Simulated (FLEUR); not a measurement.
# Magnetic state of NaFeO2 from several starts, part 2 of 3

Does NaFeO2 prefer parallel or opposed moments?

FLEUR MaX-R8.1; PBEsol with U = 5.4 eV, J = 0.9 eV on Fe d; all-electron FLAPW, Dirac cores, scalar-relativistic bands.

So far, largest spin moment in the muffin-tin sphere (μB): step 2 (order 1, typed as ferro +) 4.26.

## (3) Run 2 (antiferro q=(1/2,1/2,1/2) +-)

An opposed order shows whether neighbours prefer unlike signs.

The cell is doubled to 8 atoms to hold this order. The mesh is halved along the doubled vector, so that both cells sample the same points. The k list default-1 (kpts.xml, not shown) is a Γ-centred 4×8×8 mesh.

The input, inp.xml:

```
<?xml version="1.0" encoding="UTF-8" standalone="no"?>
<fleurInput fleurInputVersion="0.39">
   <comment>
      NaFeO2
   </comment>
   <calculationSetup>
      <cutoffs Kmax="4.38" Gmax="13.1" GmaxXC="13.1" numbands="0"/>
      <scfLoop itmax="130" minDistance="0.0001" maxIterBroyd="15" imix="Anderson" alpha="0.05" precondParam="0.0" spinf="2.0" sdNocoIR="T"/>
      <coreElectrons ctail="T" frcor="F" kcrel="0" coretail_lmax="0"/>
      <xcFunctional name="PBEs" relativisticCorrections="F"/>
      <magnetism jspins="2"/>
      <soc l_soc="F" theta="0.0" phi="0.0" spav="F"/>
      <expertModes spex="0" secvar="F"/>
      <geometryOptimization l_f="F" forcealpha="1.0" forcemix="BFGS" epsdisp="0.00001" epsforce="0.00001"/>
      <ldaU l_linMix="F" mixParam="0.05" spinf="1.0"/>
   </calculationSetup>
   <cell>
      <bzIntegration valenceElectrons="74.0" mode="hist" fermiSmearingEnergy="0.00183747">
         <kPointListSelection listName="default-1"/>
         <xi:include xmlns:xi="http://www.w3.org/2001/XInclude" href="kpts.xml"> </xi:include>
      </bzIntegration>
      <xi:include xmlns:xi="http://www.w3.org/2001/XInclude" href="sym.xml"> </xi:include>
      <bulkLattice scale="1.0">
         <bravaisMatrix>
            <row-1>    5.7032047619149164     3.2927468044644024    20.1711434542502204</row-1>
            <row-2>    0.0000000000566918     3.2927468044644024    20.1711434542691173</row-2>
            <row-3>    2.8516023809763555    -1.6463734022888930    20.1711434542502204</row-3>
         </bravaisMatrix>
      </bulkLattice>
   </cell>
   <atomSpecies>
      <species name="Sodium (Na)" element="Na" atomicNumber="11">
         <mtSphere radius="2.8" gridPoints="925" logIncrement="0.012"/>
         <atomicCutoffs lmax="10" lnonsphr="8"/>
         <electronConfig flipSpins="F">
            <coreConfig>(1s1/2)</coreConfig>
            <valenceConfig>(2s1/2) (2p1/2) (2p3/2) (3s1/2)</valenceConfig>
            <stateOccupation state="(3s1/2)" spinUp="0.500000" spinDown="0.500000"/>
         </electronConfig>
         <energyParameters s="3" p="3" d="3" f="4"/>
         <lo type="SCLO" l="0" n="2" eDeriv="0"/>
         <lo type="SCLO" l="1" n="2" eDeriv="0"/>
      </species>
      <species name="Iron (Fe) 4.000" element="Fe" atomicNumber="26">
         <mtSphere radius="2.42" gridPoints="801" logIncrement="0.015"/>
         <atomicCutoffs lmax="10" lnonsphr="8"/>
         <electronConfig flipSpins="F">
            <coreConfig>(1s1/2) (2s1/2) (2p1/2) (2p3/2)</coreConfig>
            <valenceConfig>(3s1/2) (3p1/2) (3p3/2) (4s1/2) (3d3/2) (3d5/2)</valenceConfig>
            <stateOccupation state="(3d3/2)" spinUp="2.0" spinDown="0.4"/>
            <stateOccupation state="(3d5/2)" spinUp="3.0" spinDown="0.6"/>
         </electronConfig>
         <energyParameters s="4" p="4" d="3" f="4"/>
         <ldaU l="2" U="5.4" J="0.9" l_amf="F"/>
         <lo type="SCLO" l="0" n="3" eDeriv="0"/>
         <lo type="SCLO" l="1" n="3" eDeriv="0"/>
      </species>
      <species name="Iron (Fe) -4.000" element="Fe" atomicNumber="26">
         <mtSphere radius="2.42" gridPoints="801" logIncrement="0.015"/>
         <atomicCutoffs lmax="10" lnonsphr="8"/>
         <electronConfig flipSpins="F">
            <coreConfig>(1s1/2) (2s1/2) (2p1/2) (2p3/2)</coreConfig>
            <valenceConfig>(3s1/2) (3p1/2) (3p3/2) (4s1/2) (3d3/2) (3d5/2)</valenceConfig>
            <stateOccupation state="(3d3/2)" spinUp="0.4" spinDown="2.0"/>
            <stateOccupation state="(3d5/2)" spinUp="0.6" spinDown="3.0"/>
         </electronConfig>
         <energyParameters s="4" p="4" d="3" f="4"/>
         <ldaU l="2" U="5.4" J="0.9" l_amf="F"/>
         <lo type="SCLO" l="0" n="3" eDeriv="0"/>
         <lo type="SCLO" l="1" n="3" eDeriv="0"/>
      </species>
      <species name="Oxygen (O)" element="O" atomicNumber="8">
         <mtSphere radius="1.37" gridPoints="453" logIncrement="0.023"/>
         <atomicCutoffs lmax="6" lnonsphr="4"/>
         <electronConfig flipSpins="F">
            <coreConfig>(1s1/2)</coreConfig>
            <valenceConfig>(2s1/2) (2p1/2) (2p3/2)</valenceConfig>
            <stateOccupation state="(2p1/2)" spinUp="0.666667" spinDown="0.666667"/>
            <stateOccupation state="(2p3/2)" spinUp="1.333333" spinDown="1.333333"/>
         </electronConfig>
         <energyParameters s="2" p="2" d="3" f="4"/>
      </species>
   </atomSpecies>
   <atomGroups>
      <atomGroup species="Sodium (Na)">
         <relPos label="                   1">-1.000/4.000 .0000000000 .0000000000</relPos>
         <relPos label="                   2">1.000/4.000 .0000000000 .0000000000</relPos>
         <force calculate="T" relaxXYZ="TTT"/>
      </atomGroup>
      <atomGroup species="Iron (Fe) 4.000">
         <relPos label="                   3">1.000/2.000 1.000/2.000 1.000/2.000</relPos>
         <force calculate="T" relaxXYZ="TTT"/>
      </atomGroup>
      <atomGroup species="Iron (Fe) -4.000">
         <relPos label="                   4">.0000000000 1.000/2.000 1.000/2.000</relPos>
         <force calculate="T" relaxXYZ="TTT"/>
      </atomGroup>
      <atomGroup species="Oxygen (O)">
         <relPos label="                   5">.3674305800 -.2348611600 -.2348611600</relPos>
         <relPos label="                   7">-.3674305800 .2348611600 .2348611600</relPos>
         <force calculate="T" relaxXYZ="TTT"/>
      </atomGroup>
      <atomGroup species="Oxygen (O)">
         <relPos label="                   6">-.1325694200 -.2348611600 -.2348611600</relPos>
         <relPos label="                   8">.1325694200 .2348611600 .2348611600</relPos>
         <force calculate="T" relaxXYZ="TTT"/>
      </atomGroup>
   </atomGroups>
   <output dos="F" band="F" slice="F">
      <bandDOS minEnergy="-.5*Htr" maxEnergy="0.5*Htr" sigma="0.015" storeEVData="T"/>
      <plotting iplot="0" polar="F">
         <plot TwoD="T" vec1="  1.0  0.0  0.0" vec2="  0.0  1.0  0.0" vec3="  0.0  0.0  1.0" zero="  0.0  0.0  0.0" file="plot"/>
      </plotting>
      <moessbauerParams electricFieldGradient="F" isomerShift="F" coreHyperfine="F" valenceHyperfine="F"/>
   </output>
</fleurInput>
```

The input, crystal.txt:

```
NaFeO2
&input film=F cartesian=F /
3.01800598916  1.74244657022  10.67410943399
0.00000000003  1.74244657022  10.67410943400
1.50900299459  -0.87122328514  10.67410943399
1.8897261246
1.0 1.0 1.0

8
11 0.00000000000  0.00000000000  0.00000000000
11 0.50000000000  0.00000000000  0.00000000000
26 0.75000000000  0.50000000000  0.50000000000 : 4.000
26 0.25000000000  0.50000000000  0.50000000000 : -4.000
8 0.61743058000  0.76513884000  0.76513884000
8 0.11743058000  0.76513884000  0.76513884000
8 0.88256942000  0.23486116000  0.23486116000
8 0.38256942000  0.23486116000  0.23486116000

&kpt div1=4 div2=8 div3=8 gamma=T /
```

Run with:

```console
> OMP_NUM_THREADS=1 inpgen -f crystal.txt > inpgen.log  # inp.xml is then edited as shown
> OMP_NUM_THREADS=1 mpirun -n 4 fleur_MPI > fleur.log
```

Log:

```text
[banner, memory and clock lines left out]
Welcome to FLEUR        (www.flapw.de)
      MaX-Release 8.1          (www.max-centre.eu)

 ========== k-point set info ==========
 Selected k-point list: default-1
 k-point list type: mesh
 0 x 0 x 0
 Number of k points: 80

 ------------Calculation Setup---------------------------
 Number of PE/node        :            4
 Number of OMP-threads    :            1
 k-points in parallel     :            4
 pe's per k-point         :            1
 No of k-point loops      :           20
 Eigenvalue solver        :       lapack
 Number of basis functions:          868
 Approximate size of matrices (H+S) per k-point:         0.011 GB
 no density matrix found ... skipping LDA+U
 Reset of history
 Iteration:     1   Distance:      28.84105535 me/bohr^3
 Iteration:     2   Distance:      24.93025413 me/bohr^3
 Iteration:     3   Distance:      20.84077075 me/bohr^3
 Iteration:     4   Distance:      12.15647818 me/bohr^3
 Iteration:     5   Distance:      12.38677371 me/bohr^3
 Iteration:     6   Distance:       3.37284543 me/bohr^3
 Iteration:     7   Distance:       2.76273834 me/bohr^3
 Iteration:     8   Distance:       2.64239059 me/bohr^3
 Iteration:     9   Distance:       0.84623920 me/bohr^3
 Iteration:    10   Distance:       0.49245717 me/bohr^3
 Iteration:    11   Distance:       0.24402228 me/bohr^3
 Iteration:    12   Distance:       0.10082974 me/bohr^3
 Iteration:    13   Distance:       0.04268020 me/bohr^3
 Iteration:    14   Distance:       0.02503410 me/bohr^3
 Iteration:    15   Distance:       0.00675866 me/bohr^3
 Iteration:    16   Distance:       0.00586161 me/bohr^3
 Iteration:    17   Distance:       0.00529625 me/bohr^3
 Iteration:    18   Distance:       0.00381264 me/bohr^3
 Iteration:    19   Distance:       0.00300836 me/bohr^3
 Iteration:    20   Distance:       0.00092733 me/bohr^3
 Iteration:    21   Distance:       0.00020133 me/bohr^3
 Iteration:    22   Distance:       0.00015848 me/bohr^3
 Iteration:    23   Distance:       0.00003284 me/bohr^3

 ********************************************************************
 Run finished successfully
 Stop message:
   all done
 ********************************************************************

--- out.xml (last complete iteration) ---
<iteration numberForCurrentRun="   23" overallNumber="   23">
         [... left out ...]
         <bandgap value="1.7220954904" units="eV"/>
         <sumValenceSingleParticleEnergies value="-35.2571720975" units="Htr"/>
         <FermiEnergy value="0.3797856226" units="Htr"/>
         <valenceDensity>
            <mtCharges spin="1">
               <mtCharge atomType="1" total="4.4240943" s="1.1011500" p="3.1454938" d="0.1097217" f="0.0434309"/>
               <mtCharge atomType="2" total="9.5618050" s="1.2052133" p="3.2717171" d="4.9974644" f="0.0615555"/>
               <mtCharge atomType="3" total="5.3054213" s="1.1787334" p="3.2496779" d="0.7978311" f="0.0571603"/>
               <mtCharge atomType="4" total="2.0486425" s="0.6698412" p="1.3774797" d="0.0012181" f="0.0000802"/>
               <mtCharge atomType="5" total="2.3148918" s="0.6863220" p="1.6258603" d="0.0023507" f="0.0002980"/>
            </mtCharges>
            <mtCharges spin="2">
               <mtCharge atomType="1" total="4.4240943" s="1.1011500" p="3.1454938" d="0.1097217" f="0.0434309"/>
               <mtCharge atomType="2" total="5.3054213" s="1.1787334" p="3.2496779" d="0.7978311" f="0.0571603"/>
               <mtCharge atomType="3" total="9.5618050" s="1.2052133" p="3.2717171" d="4.9974644" f="0.0615555"/>
               <mtCharge atomType="4" total="2.3148918" s="0.6863220" p="1.6258603" d="0.0023507" f="0.0002980"/>
               <mtCharge atomType="5" total="2.0486425" s="0.6698412" p="1.3774797" d="0.0012181" f="0.0000802"/>
            </mtCharges>
            <spinDependentCharge spin="1" total="37.0000000" interstitial="4.5575166" mtSpheres="32.4424834"/>
            <spinDependentCharge spin="2" total="37.0000000" interstitial="4.5575166" mtSpheres="32.4424834"/>
            <totalCharge value="74.0000000000"/>
         </valenceDensity>
         [... left out ...]
         <magneticMomentsInMTSpheres units="muBohr">
            <globalMagMoment atomType="1" vec="0.00000   0.00000   0.00000"/>
            <localMagMoment atomType="1" vec="0.00000   0.00000   0.00000"/>
            <globalMagMoment atomType="2" vec="0.00000   0.00000   4.25638"/>
            <localMagMoment atomType="2" vec="0.00000   0.00000   4.25638"/>
            <globalMagMoment atomType="3" vec="0.00000   0.00000  -4.25638"/>
            <localMagMoment atomType="3" vec="0.00000   0.00000  -4.25638"/>
            <globalMagMoment atomType="4" vec="0.00000   0.00000  -0.26625"/>
            <localMagMoment atomType="4" vec="0.00000   0.00000  -0.26625"/>
            <globalMagMoment atomType="5" vec="0.00000   0.00000   0.26625"/>
            <localMagMoment atomType="5" vec="0.00000   0.00000   0.26625"/>
         </magneticMomentsInMTSpheres>
         [... left out ...]
         <totalEnergy value="    -3167.3884262905" units="Htr">
            <sumOfEigenvalues value="    -1773.0683198906">
               <coreElectrons value="-1737.8111477932"/>
               <valenceElectrons value="-35.2571720975"/>
            </sumOfEigenvalues>
            <densityCoulombPotentialIntegral value="-4750.3206488884"/>
            <densityEffectivePotentialIntegral value="-4973.4668592850"/>
            <chargeDenXCDenIntegral value="-170.7532581052"/>
            <FockExchangeEnergyValence value="0.0000000000"/>
            <FockExchangeEnergyCore value="0.0000000000"/>
         [... left out ...]
            <dftUCorrection value="-0.8593953737"/>
            <tkbTimesEntropy value="0.0000000000"/>
            <freeEnergy value="-3167.3884262905"/>
            <extrapolationTo0K value="-3167.3884262905"/>
         </totalEnergy>
         [... left out ...]
         <ldaUDensityMatrixConvergence>
            <distance spin="1" distance="0.000000"/>
            <distance spin="2" distance="0.000000"/>
         </ldaUDensityMatrixConvergence>
         <densityConvergence units="me/bohr^3">
            <chargeDensity spin="1" distance="0.0000222595"/>
            <chargeDensity spin="2" distance="0.0000222472"/>
            <overallChargeDensity distance="0.0000300357"/>
            <spinDensity distance="0.0000328436"/>
         </densityConvergence>
      </iteration>
```

It took 5.7 min on 4 MPI ranks of AMD EPYC 9R45, shared host; peak memory 1.1 GiB; 23 min of CPU time.

Spin moment in the muffin-tin sphere by atom:

```
atom  spin moment in the muffin-tin sphere (μB)
 Na1                                       0.00
 Na2                                       0.00
 Fe3                                       4.26
 Fe4                                      -4.26
  O5                                      -0.27
  O6                                       0.27
  O7                                      -0.27
  O8                                       0.27
```

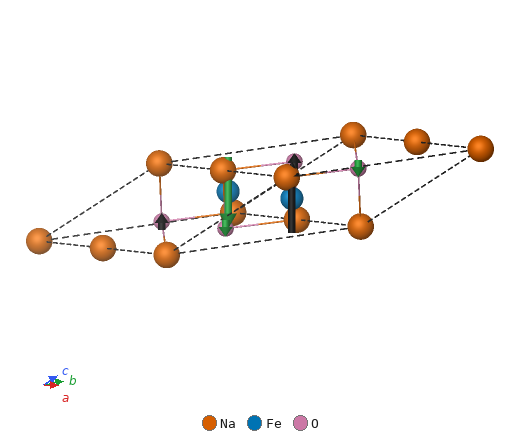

Spin moment in the muffin-tin sphere as arrows, the longest 4.26 μB. Up and down stand for the sign. Arrows give size and sign along the axis of quantisation, drawn up and down the page. Each arrow also spans its atom, so small moments look longer than they are. The two directions have two colours. Bonds to atoms that aren't drawn are left out. Some periodic images of atoms are drawn too.

Numbers from this step:

```
free energy                                                       : -86189.0299 eV
program's band gap on this mesh (in a metal only a level spacing) : 1.722 eV
magnetization                                                     : 0 μB
final state                                                       : antiferromagnetic
```

It lies 1.85 meV a seeded atom under the first start, and its largest moment is 4.26 μB against 4.26 μB.

(Continued in part 3 of 3.)

[Logs and program files are shortened in this print: banners, set-up blocks, solver, clock and traceback lines can be left out without a mark of their own.]

[Logs are printed without paths, hosts, clocks, repeated set-up lines and the standing remarks that a program may print on its own settings, such as how far it seeks lower states.]

[Hosts, paths, dates, database ids (printed as entryN), source tags and the programs' standing remarks are cut or masked in the printed files.]

[Where a cell is said to come from a database of computed structures, the database is the Materials Project.]
